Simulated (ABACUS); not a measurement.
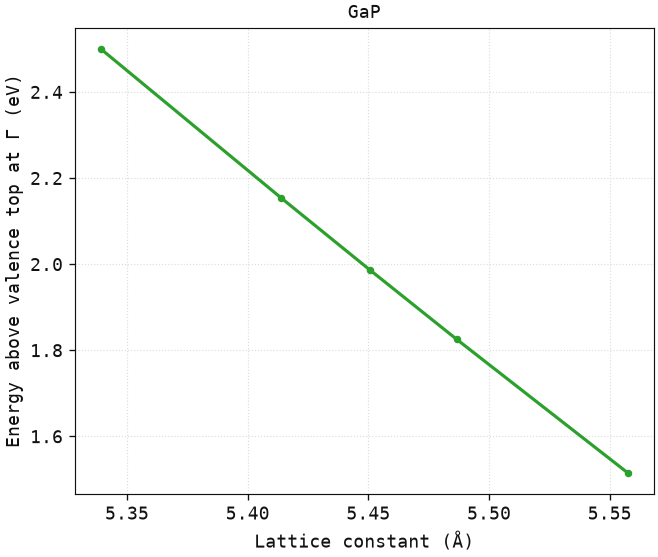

Lowest conduction level at Γ, counted from the valence-band top at Γ.

System: zincblende GaP, space group F-43m (No. 216), 2 atoms in the primitive cell. The cell is scaled uniformly. Method: TPSS, SG15 ONCV 1.2 PBE, no spin polarisation, no spin-orbit coupling, 5×5×5 k mesh, 1279 eV cutoff (ABACUS 3.10.1).

How does this level move from a = 5.339 Å to a = 5.557 Å?

Γ falls by 0.98 eV.

What is the deformation potential dE/d ln V?

A straight line against ln V has a slope of −8.2 eV at Γ.

The values:
| cell | Γ (eV) |
| --- | --- |
| a = 5.339 Å | 2.50 |
| a = 5.414 Å | 2.15 |
| a = 5.451 Å | 1.99 |
| a = 5.487 Å | 1.82 |
| a = 5.557 Å | 1.52 |

The smallest gap over all k points computed is 1.53, 1.62, 1.65, 1.69 and 1.51 eV in turn; it lies up to 0.97 eV under the lowest value plotted. The potentials were made for another functional. Measured GaP has its conduction bottom near X; the order of its valleys hangs on the functional and the volume. LDA, GGA and most meta-GGA functionals understate gaps.

Wall times with 2 atoms in the input: TPSS equation of state (4 runs), 11 s each; TPSS band structure, 16 s. They ran on 4 MPI ranks of AMD EPYC 9R14 (Zen 4). This isn't a like-for-like benchmark. The hosts were shared with other jobs.
